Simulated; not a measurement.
**CsFe2As2: one candidate structure**

Where does CsFe2As2 go from the start given, structure listed in a database for this formula (I4/mmm, No. 139)?

Computed with an electronic-structure code (DFT PBE, scalar-relativistic, plane waves, PAW, unless a step's input says otherwise).

### 1 Starting point

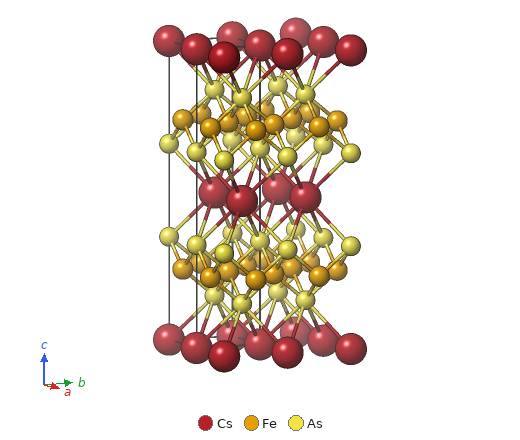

The starting structure, seen slightly off an axis (caesium red, iron amber, arsenic yellow). 2×2×1 cells are drawn. Atoms on the faces are drawn again on the opposite ones. The cell drawn here is the conventional one.

Structure file:

```cif
data_structure
_symmetry_space_group_name_H-M 'I4/mmm'
_symmetry_Int_Tables_number 139
_cell_length_a 3.6717
_cell_length_b 3.6717
_cell_length_c 16.0129
_cell_angle_alpha 90.000
_cell_angle_beta 90.000
_cell_angle_gamma 90.000
_cell_volume 215.87
loop_
_atom_site_label
_atom_site_type_symbol
_atom_site_symmetry_multiplicity
_atom_site_Wyckoff_symbol
_atom_site_fract_x
_atom_site_fract_y
_atom_site_fract_z
_atom_site_occupancy
Cs1 Cs 2 a 0.00000 0.00000 0.00000 1
Fe1 Fe 4 d 0.00000 0.50000 0.25000 1
As1 As 4 e 0.50000 0.50000 0.15563 1
```

### 2 Probe: one point at the start

The input, input.yaml:

```yaml
crystal:
  lattice:
    - [-1.8358357573, 1.8358357573, 8.0064421533]
    - [1.8358357573, -1.8358357573, 8.0064421533]
    - [1.8358357573, 1.8358357573, -8.0064421533]
  atoms:
    - { symbol: Cs, position: [0.0, 0.0, 0.0] }
    - { symbol: Fe, position: [0.75, 0.25, 0.5], spin: 4.0 }
    - { symbol: Fe, position: [0.25, 0.75, 0.5], spin: 4.0 }
    - { symbol: As, position: [0.65563212, 0.65563212, 0.0] }
    - { symbol: As, position: [0.34436788, 0.34436788, 0.0] }
basis:
  ecutwfc: 420
kpoints:
  mp_grid: { grid: [8, 8, 8] }
hamiltonian:
  xc: pbe
scf:
  occupations: { method: gaussian, width: 0.1 }
  lower_state_search: "off"
output:
  forces: true
  stress: true
  eigenvalues: true
  populations: true
magnetization:
  spin_polarized: true
```

Started as:

```sh
> dft run input.yaml --threads 1 --pin off --max-ram 2560MiB --backend cpu --events-out ev --progress --plain --runs-dir out
```

Log, shortened:

```text
Warning: RAYON_NUM_THREADS=1 ignored (pool sized by the plan → 1); use --threads N
[...]
Pseudopotentials: kind: paw
Pseudopotential: Cs, paw, valence charge 9, recommended cutoff 420 eV (normal), Cs.paw
Pseudopotential: Fe, paw, valence charge 16, recommended cutoff 420 eV (normal), Fe.paw
Pseudopotential: As, paw, valence charge 15, recommended cutoff 420 eV (normal), As.paw
Functional definition: PBE
[...]
Crystal: 5 atoms, lattice volume = 107.936 Å³
Basis set: ecut = 420 eV, 2127 PW (Γ), FFT grids on a1+a3, a2+a3, a3, exchange–correlation on 50×50×120 points (8 copies of the dense FFT grid, shifted against one another)
Bands: 48, of which v1, the nominal top of the filled ones, is band 36 counted from 1 (35 counted from 0)
Symmetry: 16 space group operations
Space group: I4/mmm (ITA 139), of the structure as read, at distance tolerance 4.8e-5 Å
Magnetic group: BNS 139.531 (UNI 1191), of the structure as read, at distance tolerance 4.8e-5 Å
k-points: 59 of 512
[...]
Starting moments: Σ|m| = 8 μB on 2 of 5 sites
[...]
SCF iter   1: F=—  HF=-24344.999515 eV  |F-HF|=—  |Δ(HF+E_count)|=         —  Δρ=7.84e-2 (↑5.07e-2 ↓7.84e-2)  dr2=3.90e0  dr2_m=3.75e0  M=4.625 μB ∫|m|=5.406 μB  β_m=0.30  ethr=3.10e-3  ⟨swp⟩=8.2  Hψ=22849  notcnv=0
[...]
spin=Collinear: Kerker preconditioning applied to the charge; magnetization (m = ρ↑ − ρ↓) channel mixes plain (no charge-response kernel on spin).
[...]
SCF converged after 16 iterations
Magnetization: 2.2228 μB (36.6114 up, 34.3886 down)
Absolute magnetization: 2.9654 μB (∫|ρ↑−ρ↓|, with the PAW one-centre terms)
Spin contamination: 0.1232 ħ² per cell (⟨S²⟩ above its minimum at these occupations)
Per-site moments (μB) at R_I (Å): [(-0.013255384832261572, 1.4844982478244446), (1.2547700946129494, 0.9808242129067531), (1.2547700946129494, 0.9808242129067531), (-0.08407291836968668, 0.9808242129067531), (-0.08407291836968672, 0.9808242129067531)]
Free energy (F): -24345.325199 eV
[...]
E sigma→0 (E₀):  -24345.317039 eV
Entropy (-TS):   -0.016319 eV (-3.264 meV/atom)
Fermi energy:    11.163985 eV
[...]
--- Forces (eV/Å), atoms counted from 1 ---
  atom   1  Cs    -0.00000000    -0.00000000    -0.00000000
  atom   2  Fe     0.00000000    -0.00000000     0.00000000
  atom   3  Fe     0.00000000     0.00000000     0.00000000
  atom   4  As     0.00000000     0.00000000     0.41752210
  atom   5  As    -0.00000000    -0.00000000    -0.41752210
[...]
--- Stress (GPa, compression-positive) ---
        0.892849      -0.000000      -0.000000
       -0.000000       0.892849      -0.000000
        0.000000      -0.000000      -1.663319
  P = ⅓ Tr σ = 0.0408 GPa (0.408 kbar)
--- Band table (eV; the first three rows and the last of 118) ---
[...]
--- Löwdin populations: 5 sites ---
  site symbol       q [e]    m [muB]
     0     Cs      8.1980    -0.0125
     1     Fe     15.5885     1.3083
     2     Fe     15.5885     1.3083
     3     As     15.5149    -0.1710
     4     As     15.5149    -0.1710
  spilling = 0.008383 (of n_electrons = 71.000000)
```

It took 60 s on 1 thread of Arm Neoverse V2, shared host; peak memory 0.67 GiB.

Site by site:

| atom | moment in the atom's sphere (μB) | Löwdin electrons |
| --- | --- | --- |
| Cs1 | -0.01 | 8.20 |
| Fe2 | 1.25 | 15.59 |
| Fe3 | 1.25 | 15.59 |
| As4 | -0.08 | 15.51 |
| As5 | -0.08 | 15.51 |

The Löwdin counts miss 0.60 of the 71 electrons, which the atomic orbitals do not span, so they are no charges.

Read-out: pressure 0.0 GPa, largest force 0.42 eV/Å, gap on this mesh none (metal). With stress or forces this large, a rough relaxation on a coarse mesh goes ahead of the careful one.

### 3 Coarse relaxation

Edit input.yaml of step 2 so:

```diff
@@ -7,4 +7,4 @@
     - { symbol: Cs, position: [0.0, 0.0, 0.0] }
-    - { symbol: Fe, position: [0.75, 0.25, 0.5], spin: 4.0 }
-    - { symbol: Fe, position: [0.25, 0.75, 0.5], spin: 4.0 }
+    - { symbol: Fe, position: [0.75, 0.25, 0.5], spin: 1.38 }
+    - { symbol: Fe, position: [0.25, 0.75, 0.5], spin: 1.38 }
     - { symbol: As, position: [0.65563212, 0.65563212, 0.0] }
@@ -14,3 +14,3 @@
 kpoints:
-  mp_grid: { grid: [8, 8, 8] }
+  mp_grid: { grid: [6, 6, 6] }
 hamiltonian:
@@ -27 +27,6 @@
   spin_polarized: true
+relax:
+  adjacent_minimum: "off"
+  f_tol: 0.04
+  max_steps: 70
+  cell: { stress_tol: 0.4 }
```

Started as:

```sh
> dft run input.yaml --threads 1 --pin off --max-ram 2560MiB --backend cpu --events-out ev --progress --plain --runs-dir out
```

Log:

```text
Warning: RAYON_NUM_THREADS=1 ignored (pool sized by the plan → 1); use --threads N
basis.fft_grid_basis auto: the FFT boxes are laid along the combinations [[1, 0, 1], [0, 1, 1], [0, 0, 1]] of the cell's own vectors, 3.672, 3.672 and 8.417 Å long. The dense box has 25×25×60 points. Along the cell's own vectors, as sized, it would have 60×60×60, 5.76 times as many. Of the 16 symmetry operations that the crystal satisfies within crystal.symmetry.tolerance (time reversal apart; of a slab, those that keep its plane) the dense box along the cell's own vectors carries 16, and the one as laid loses 12 of those. basis.fft_grid_basis: typed keeps the cell's own vectors: state it where this run's energies or levels are differenced outside the engine with another run's, or held beside a run that keeps those vectors.
Engine: dft, aarch64-unknown-linux-gnu
Pseudopotentials: kind: paw
Pseudopotential: Cs, paw, valence charge 9, recommended cutoff 420 eV (normal), Cs.paw
Pseudopotential: Fe, paw, valence charge 16, recommended cutoff 420 eV (normal), Fe.paw
Pseudopotential: As, paw, valence charge 15, recommended cutoff 420 eV (normal), As.paw
Functional definition: PBE
  parameter kappa = 0.804
  parameter beta = 0.06672455060314922
  exchange = pbe_x(kappa = kappa, mu = beta*pi^2/3)
  correlation = pbe_c(beta = beta)
Crystal: 5 atoms, lattice volume = 107.936 Å³
Basis set: ecut = 420 eV, 2127 PW (Γ), FFT grids on a1+a3, a2+a3, a3, exchange–correlation on 50×50×120 points (8 copies of the dense FFT grid, shifted against one another)
Bands: 45, of which v1, the nominal top of the filled ones, is band 36 counted from 1 (35 counted from 0)
Symmetry: 16 space group operations
Space group: I4/mmm (ITA 139), of the structure as read, at distance tolerance 4.8e-5 Å
Magnetic group: BNS 139.531 (UNI 1191), of the structure as read, at distance tolerance 4.8e-5 Å
k-points: 30 of 216
Non-local potential: Cs, projectors of the file, l = 0: 3, l = 1: 2, l = 2: 2, l = 3: 2
Non-local potential: Fe, projectors of the file, l = 0: 3, l = 1: 2, l = 2: 3, l = 3: 1
Non-local potential: As, projectors of the file, l = 0: 2, l = 1: 2, l = 2: 3, l = 3: 1
PAW form: soft (Blöchl's): semilocal exchange-correlation on the pseudo side does not see the compensation charge
PAW one-centre angular grid: Cs, 194 points (default); XC on 64 Gauss nodes
PAW one-centre angular grid: Fe, 590 points (default); XC on 64 Gauss nodes
PAW one-centre angular grid: As, 590 points (default); XC on 64 Gauss nodes
Initial density: superposition of atomic densities (chi_scale 0.1, normalization cell, long waves kept (reshape's long-wave potential 0.15 eV rms))
Starting moments: Σ|m| = 2.76 μB on 2 of 5 sites
Initial wavefunctions: pseudopotential atomic-orbital guess
Functional: x = pbe(κ = 0.804, μ = 0.2195149727645171), c = pbe(β = 0.06672455060314922)
SCF iter   1: F=—  HF=-24347.046706 eV  |F-HF|=—  |Δ(HF+E_count)|=         —  Δρ=6.40e-2 (↑3.29e-2 ↓6.40e-2)  dr2=1.46e1  dr2_m=4.09e-1  M=1.424 μB ∫|m|=2.163 μB  β_m=0.30  ethr=3.10e-3  ⟨swp⟩=7.5  Hψ=10534  notcnv=0  defer=1
preconditioner: auto → Kerker (q_TF=auto, 2.544 Å⁻¹)  [metal: Δε(μ)=0.021 eV  Ē_g=7.663 eV  σ=0.100 eV  W_gap=0.12  n_scr=34 (ndim 8)  ℏωp=20.5 eV  f_vac=0.002  D(μ)=5.60/eV (n_scr^D=50)]
spin=Collinear: Kerker preconditioning applied to the charge; magnetization (m = ρ↑ − ρ↓) channel mixes plain (no charge-response kernel on spin).
SCF iter   2: F=—  HF=-24346.148044 eV  |F-HF|=—  |Δ(HF+E_count)|=   8.99e-1  Δρ=4.03e-2 (↑3.89e-2 ↓4.03e-2)  dr2=5.64e0  dr2_m=6.91e-2  M=2.144 μB ∫|m|=2.651 μB  β_m=1.00  ethr=3.10e-3  ⟨swp⟩=3.0  Hψ=5877  notcnv=0  defer=178
SCF iter   3: F=—  HF=-24345.702146 eV  |F-HF|=—  |Δ(HF+E_count)|=   4.46e-1  Δρ=1.44e-2 (↑1.44e-2 ↓1.40e-2)  dr2=1.17e0  dr2_m=5.69e-3  M=1.892 μB ∫|m|=2.656 μB  β_m=0.30  ethr=3.10e-3  ⟨swp⟩=2.6  Hψ=4115  notcnv=0  defer=160
SCF iter   4: F=—  HF=-24345.365331 eV  |F-HF|=—  |Δ(HF+E_count)|=   3.37e-1  Δρ=6.85e-3 (↑6.85e-3 ↓6.63e-3)  dr2=1.79e-1  dr2_m=1.93e-3  M=1.892 μB ∫|m|=2.671 μB  β_m=1.00  ethr=1.65e-3  ⟨swp⟩=3.1  Hψ=4373  notcnv=0  defer=158
SCF iter   5: F=—  HF=-24345.346021 eV  |F-HF|=—  |Δ(HF+E_count)|=   1.93e-2  Δρ=6.70e-3 (↑3.35e-3 ↓6.70e-3)  dr2=2.80e-1  dr2_m=6.18e-3  M=1.991 μB ∫|m|=2.742 μB  β_m=1.00  ethr=2.52e-4  ⟨swp⟩=2.1  Hψ=3691  notcnv=0  defer=157
SCF iter   6: F=—  HF=-24345.330765 eV  |F-HF|=—  |Δ(HF+E_count)|=   1.53e-2  Δρ=2.74e-3 (↑2.58e-3 ↓2.74e-3)  dr2=3.57e-2  dr2_m=2.99e-4  M=1.977 μB ∫|m|=2.745 μB  β_m=0.30  ethr=2.52e-4  ⟨swp⟩=2.1  Hψ=5078  notcnv=0  defer=167
SCF iter   7: F=—  HF=-24345.326005 eV  |F-HF|=—  |Δ(HF+E_count)|=   4.76e-3  Δρ=2.29e-3 (↑1.63e-3 ↓2.29e-3)  dr2=9.95e-3  dr2_m=5.16e-4  M=1.947 μB ∫|m|=2.736 μB  β_m=0.30  ethr=5.03e-5  ⟨swp⟩=2.0  Hψ=4394  notcnv=0  defer=165
Mixer restart at iter 7: flushing history
spin-set hold released at iteration 7 (site moments contracting): the magnetisation degrees of freedom join the quasi-Newton model from the next iteration; the mixer history was flushed
SCF iter   8: F=—  HF=-24345.326853 eV  |F-HF|=—  |Δ(HF+E_count)|=   8.48e-4  Δρ=1.47e-3 (↑1.21e-3 ↓1.47e-3)  dr2=5.93e-3  dr2_m=1.92e-4  M=1.957 μB ∫|m|=2.743 μB  β_m=0.61  ethr=1.40e-5  ⟨swp⟩=1.0  Hψ=2566  notcnv=0  defer=165
SCF iter   9: F=—  HF=-24345.329173 eV  |F-HF|=—  |Δ(HF+E_count)|=   2.32e-3  Δρ=1.06e-3 (↑1.06e-3 ↓6.20e-4)  dr2=2.71e-3  dr2_m=1.58e-4  M=1.975 μB ∫|m|=2.761 μB  β_m=0.66  ethr=8.36e-6  ⟨swp⟩=3.0  Hψ=4846  notcnv=0  defer=165
SCF iter  10: F=—  HF=-24345.330074 eV  |F-HF|=—  |Δ(HF+E_count)|=   9.01e-4  Δρ=2.31e-3 (↑8.21e-4 ↓2.31e-3)  dr2=1.44e-2  dr2_m=6.91e-4  M=2.013 μB ∫|m|=2.784 μB  β_m=0.53  ethr=3.82e-6  ⟨swp⟩=2.0  Hψ=4715  notcnv=0  defer=165  recentre
SCF iter  11: F=—  HF=-24345.329296 eV  |F-HF|=—  |Δ(HF+E_count)|=   7.78e-4  Δρ=9.47e-4 (↑2.02e-4 ↓9.47e-4)  dr2=2.50e-3  dr2_m=2.57e-4  M=2.005 μB ∫|m|=2.784 μB  β_m=0.72  ethr=3.82e-6  ⟨swp⟩=2.0  Hψ=3078  notcnv=0  defer=166
SCF iter  12: F=—  HF=-24345.329175 eV  |F-HF|=—  |Δ(HF+E_count)|=   1.21e-4  Δρ=1.92e-4 (↑1.30e-4 ↓1.92e-4)  dr2=3.20e-4  dr2_m=1.33e-5  M=2.008 μB ∫|m|=2.795 μB  β_m=0.72  ethr=3.52e-6  ⟨swp⟩=1.3  Hψ=2579  notcnv=0  defer=166
SCF iter  13: F=—  HF=-24345.329130 eV  |F-HF|=—  |Δ(HF+E_count)|=   4.48e-5  Δρ=5.38e-5 (↑5.38e-5 ↓4.72e-5)  dr2=8.32e-5  dr2_m=2.03e-7  M=2.010 μB ∫|m|=2.799 μB  β_m=0.79  ethr=4.51e-7  ⟨swp⟩=1.7  Hψ=2738  notcnv=0  defer=166
SCF iter  14: F=—  HF=-24345.329116 eV  |F-HF|=—  |Δ(HF+E_count)|=   1.42e-5  Δρ=1.18e-4 (↑1.18e-4 ↓1.08e-4)  dr2=8.56e-5  dr2_m=7.47e-8  M=2.011 μB ∫|m|=2.800 μB  β_m=0.79  ethr=1.17e-7  ⟨swp⟩=2.0  Hψ=3208  notcnv=0  defer=166
SCF iter  15: F=—  HF=-24345.329110 eV  |F-HF|=—  |Δ(HF+E_count)|=   6.44e-6  Δρ=3.72e-5 (↑3.72e-5 ↓9.61e-6)  dr2=4.11e-6  dr2_m=2.57e-7  M=2.008 μB ∫|m|=2.798 μB  β_m=0.80  ethr=1.17e-7  ⟨swp⟩=1.3  Hψ=2560  notcnv=0  defer=166
SCF iter  16: F=—  HF=-24345.329109 eV  |F-HF|=—  |Δ(HF+E_count)|=   9.84e-8  Δρ=2.11e-5 (↑5.99e-6 ↓2.11e-5)  dr2=8.48e-7  dr2_m=6.38e-8  M=2.007 μB ∫|m|=2.797 μB  β_m=0.90  ethr=5.79e-9  ⟨swp⟩=2.1  Hψ=3201  notcnv=0  defer=166
SCF iter  17: F=—  HF=-24345.329109 eV  |F-HF|=—  |Δ(HF+E_count)|=   1.18e-9  Δρ=9.14e-6 (↑2.92e-6 ↓9.14e-6)  dr2=1.76e-7  dr2_m=1.15e-8  M=2.007 μB ∫|m|=2.797 μB  β_m=0.89  ethr=1.19e-9  ⟨swp⟩=1.1  Hψ=2539  notcnv=0  defer=166
SCF iter  18: F=-24345.329109 eV  HF=-24345.329109 eV  |F-HF|=4.54e-9  |Δ(HF+E_count)|=   6.45e-9  Δρ=1.32e-6 (↑1.32e-6 ↓1.32e-6)  dr2=4.89e-9  dr2_m=1.45e-10  M=2.007 μB ∫|m|=2.797 μB  ethr=1.41e-10  ⟨swp⟩=10.3  Hψ=10761  notcnv=0
SCF 1 converged in 18 iterations: F = -24345.329109 eV  dr2 = 4.89e-9
relax step   1: F+E_penalty+E_count = -24345.32910944 eV  Δ(F+E_penalty+E_count) = +0.000e0 eV  max|allowed force component| = 5.557e-1 eV/Å  Δτ_max = 0.0000 Å  P = -0.215 GPa  Ω = 107.936 Å³  (18 SCF iters, dr2 threshold 1.00e-7 eV, accepted)
[... 23 lines left out ...]
relax step   2: F+E_penalty+E_count = -24345.37597598 eV  Δ(F+E_penalty+E_count) = -4.687e-2 eV  max|allowed force component| = 2.805e-1 eV/Å  Δτ_max = 0.0375 Å  P = -0.447 GPa  Ω = 109.714 Å³  energy of the carried Pulay correction = -2.972e-4 eV  (12 SCF iters, dr2 threshold 5.00e-7 eV, accepted)
[... 19 lines left out ...]
relax step   3: F+E_penalty+E_count = -24345.39348708 eV  Δ(F+E_penalty+E_count) = -1.751e-2 eV  max|allowed force component| = 2.194e-2 eV/Å  Δτ_max = 0.0271 Å  P = +0.021 GPa  Ω = 110.070 Å³  energy of the carried Pulay correction = -3.561e-4 eV  (12 SCF iters, dr2 threshold 5.00e-7 eV, accepted)
[... 13 lines left out ...]
relax step   4: F+E_penalty+E_count = -24345.39411125 eV  Δ(F+E_penalty+E_count) = -6.242e-4 eV  max|allowed force component| = 2.217e-2 eV/Å  Δτ_max = 0.0000 Å  P = +0.033 GPa  Ω = 110.070 Å³  stress off target by 3.13e-1 GPa  SCF on the basis re-selected at this cell (its energy is not comparable with the rows above)  (7 SCF iters)
basis re-selected at this cell: Δ(F+E_penalty+E_count) = -6.242e-4 eV, ΔP = +0.011 GPa vs the last step (what re-selecting the basis moved, of the pressure what is left beyond the Pulay correction that the steps carried, after the strain that the cell walked since its last selection, with what the two solves' SCF thresholds leave and, on support functions, any second-order correction that the steps lacked; it is no measure of the basis error at this ecutwfc). The dense FFT grid was sized anew with the basis: this SCF ran on 27×27×60 points, the steps before it on 25×25×60, so part of this shift can come from that change (see relax.cell in the input reference). This SCF's stress stands 3.13e-1 GPa from its target on what of the cell is left free (relax.cell.stress_tol is 4.00e-1 GPa) and its largest allowed force component is 2.22e-2 eV/Å (relax.f_tol is 4.00e-2 eV/Å): within both
SCF converged after 7 iterations
Magnetization: 1.7343 μB (36.3672 up, 34.6328 down)
Absolute magnetization: 2.4402 μB (∫|ρ↑−ρ↓|, with the PAW one-centre terms)
Spin contamination: 0.0944 ħ² per cell (⟨S²⟩ above its minimum at these occupations)
Per-site moments (μB) at R_I (Å): [(-0.01633292617793816, 1.5034550847687618), (1.005542358161578, 0.9688045420284352), (1.005542358161578, 0.9688045420284352), (-0.07314794464647224, 0.9688045420284352), (-0.07314794464647215, 0.9688045420284352)]
Free energy (F): -24345.394111 eV
Harris-Foulkes:  -24345.394111 eV  (|F-HF|=1.65e-9)
Internal energy: -24345.367342 eV  (E = F + TS)
E sigma→0 (E₀):  -24345.380727 eV
Entropy (-TS):   -0.026769 eV (-5.354 meV/atom)
Fermi energy:    10.788517 eV
--- Per-component energies (eV) ---
  E_band       = -1120.002156
  E_kinetic    = 1057.821734
  E_local      = -14479.372325  (includes V_loc(G=0)·N_el)
  E_nonlocal   = -875.013672
  E_hartree    = 6961.760416
  E_xc         = -570.656762
  E_vxc        = -591.575951  (∫ρ·V_xc dr)
  E_paw        = -11469.952484  (= ΣΔE_a)
  E_vpaw       = -155.392391  (= ΣTr[D̂ρ^β])
  E_aug_tail   = 0.001659  (compensation charges beyond the density's cutoff)
  E_ewald      = -4969.955909
  E_smearing   = -0.026769  (= −TS)
  E_closure    = -0.000000  (closes the sum)
  Σ components = -24345.394111   (vs F -24345.394111, Δ=0.00e0)
--- Forces (eV/Å), atoms counted from 1 ---
  atom   1  Cs     0.00000000     0.00000000     0.00000000
  atom   2  Fe    -0.00000000    -0.00000000     0.00000000
  atom   3  Fe     0.00000000    -0.00000000     0.00000000
  atom   4  As     0.00000000     0.00000000     0.02217041
  atom   5  As     0.00000000     0.00000000    -0.02217041
  max |Σ_I F_I| component: 6.94e-18 eV/Å
--- Stress (GPa, compression-positive) ---
        0.205422      -0.000000       0.000000
       -0.000000       0.205422      -0.000000
        0.000000       0.000000      -0.312820
  P = ⅓ Tr σ = 0.0327 GPa (0.327 kbar)
--- Band table (eV; the first three rows and the last of 60) ---
  k-point 0 ↑: bands = ["-76.5848", "-76.5574", "-42.8191", "-42.8191", "-42.6958", "-42.6958", "-42.4548", "-42.4257", "-24.4886", "-24.4860", "-24.4724", "-24.4716", "-24.4669", "-24.4669", "-24.4667", "-24.4667", "-24.4462", "-24.4462", "-11.9399", "-1.3529", "-0.5271", "1.7174", "1.9845", "1.9845", "6.0164", "6.6503", "7.3055", "7.3055", "7.8985", "8.6981", "8.6981", "9.7634", "9.8330", "10.0605", "10.7429", "10.7429", "11.1155", "11.9535", "12.9480", "13.2898", "13.6843", "13.6843", "14.4909", "16.0081", "16.5667"]
[... 3 lines left out ...]
--- Relaxed structure (3 steps of the walk, 3 accepted, 1 SCFs on fresh bases) ---
  F+E_penalty+E_count = -24345.39411125 eV   max|allowed force component| = 2.217e-2 eV/Å   (the final SCF, on the basis selected at the relaxed cell)
  cell:  # Å, volume = 110.0696 Å³
    - [-1.874012074304796, 1.874012074304796, 7.835423286801691]
    - [1.874012074304796, -1.874012074304796, 7.835423286801691]
    - [1.874012074304796, 1.874012074304796, -7.835423286801691]
  atoms:
    - { symbol: Cs, position: [-8.666638403235372e-20, -8.666638403235378e-20, -5.950223956519378e-35] }
    - { symbol: Fe, position: [0.75, 0.25, 0.5] }
    - { symbol: Fe, position: [0.25, 0.75, 0.5] }
    - { symbol: As, position: [0.6596631037453847, 0.6596631037453847, -3.34608385128849e-35] }
    - { symbol: As, position: [0.3403368962546153, 0.3403368962546153, -3.496319872720733e-35] }
--- Löwdin populations: 5 sites ---
  site symbol       q [e]    m [muB]
     0     Cs      8.2061    -0.0140
     1     Fe     15.6175     1.0580
     2     Fe     15.6175     1.0580
     3     As     15.4882    -0.1622
     4     As     15.4882    -0.1622
  spilling = 0.008205 (of n_electrons = 71.000000)
```

It took 1.8 min on 1 thread of Arm Neoverse V2, shared host; peak memory 0.55 GiB.

The steps of the relaxation:

```csv
step,E - E(step 1) (eV/cell),largest force component (eV/Å),pressure (GPa),volume (Å³)
1,0.0000,0.5557,-0.21,107.94
2,-0.0469,0.2805,-0.45,109.71
3,-0.0644,0.0219,0.02,110.07
4,-0.0650,0.0222,0.03,110.07
```

Step 1 is the start. Step 4 repeats the geometry before it on a plane-wave basis chosen anew for that cell, so its energy need not be comparable with the rows above.

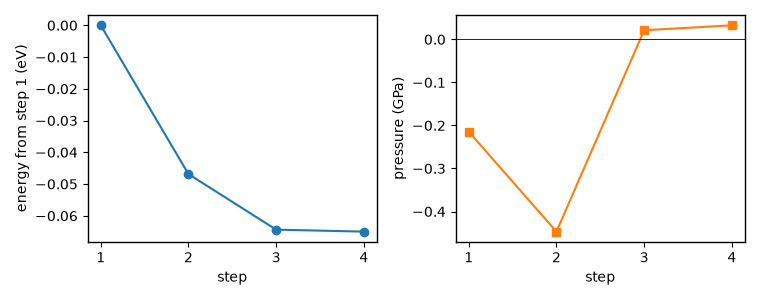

Energy and pressure along the relaxation.

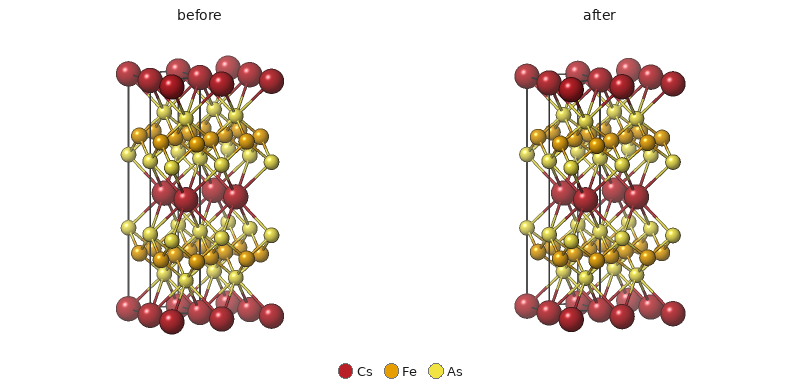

The structure before (left) and after (right) the relaxation, drawn at the same scale.

Lengths and angles in the start's conventional setting:

|  | before | after | change |
| --- | --- | --- | --- |
| a (Å) | 3.672 | 3.748 | +2.1 % |
| b (Å) | 3.672 | 3.748 | +2.1 % |
| c (Å) | 16.013 | 15.671 | -2.1 % |
| volume (Å³/atom) | 21.59 | 22.01 | +2.0 % |
| shortest distance (Å) | 2.378 | 2.349 | -1.2 % |
| space group (0.01 Å) | I4/mmm | I4/mmm | same |

The run keeps the 16 symmetry operations of the start, so it could not have lowered the symmetry.

By site:

| atom | moment in the atom's sphere (μB) | Löwdin electrons |
| --- | --- | --- |
| Cs1 | -0.02 | 8.21 |
| Fe2 | 1.01 | 15.62 |
| Fe3 | 1.01 | 15.62 |
| As4 | -0.07 | 15.49 |
| As5 | -0.07 | 15.49 |

The Löwdin counts miss 0.58 of the 71 electrons, which the atomic orbitals do not span, so they are no charges.

(Part 1 of 2 ends here.)
